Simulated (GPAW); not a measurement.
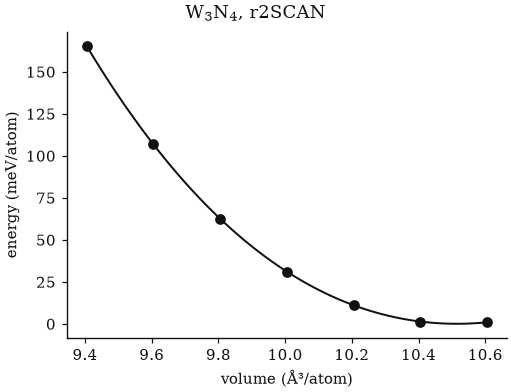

The picture above shows the energy against volume for W₃N₄, space group Pm-3m (No. 221).

Cell as given: a = 4.122 Å, b = 4.122 Å, c = 4.122 Å, α = 90.00°, β = 90.00°, γ = 90.00°; 7 atoms.

Calculation (GPAW 26.7.0): PAW DFT in plane waves, on a grid or in atomic orbitals, no spin polarisation; energies at scaled volumes of the given cell, shape and fractions fixed, counted from the fit's minimum, third-order Birch-Murnaghan fit. Level: r2SCAN.

k mesh 5×5×5; occupations Fermi–Dirac; smearing width 0.05 eV; potentials GPAW PAW data sets (gpaw data 1.2.1); wave cutoff 800 eV; program settings basis pw.

### What equilibrium volume and bulk modulus follow from the curve?

A third-order Birch–Murnaghan fit gives V0 = 10.52 Å³/atom, B0 = 366 GPa and B′ = 4.7.

Caveats: the fit and the printed pressures don't fully agree, or the minimum lies near the end of the range.

The computed values:

```
volume (Å³/atom)  energy (meV/atom)
            9.40                165
            9.61                107
            9.81                 63
           10.01                 31
           10.21                 11
           10.41                  1
           10.61                  1
```

The r2SCAN equation of state behind this (7 atoms in its input) took 11 min of wall time on one thread of Arm Neoverse V2. The host was shared, so the time is rough.
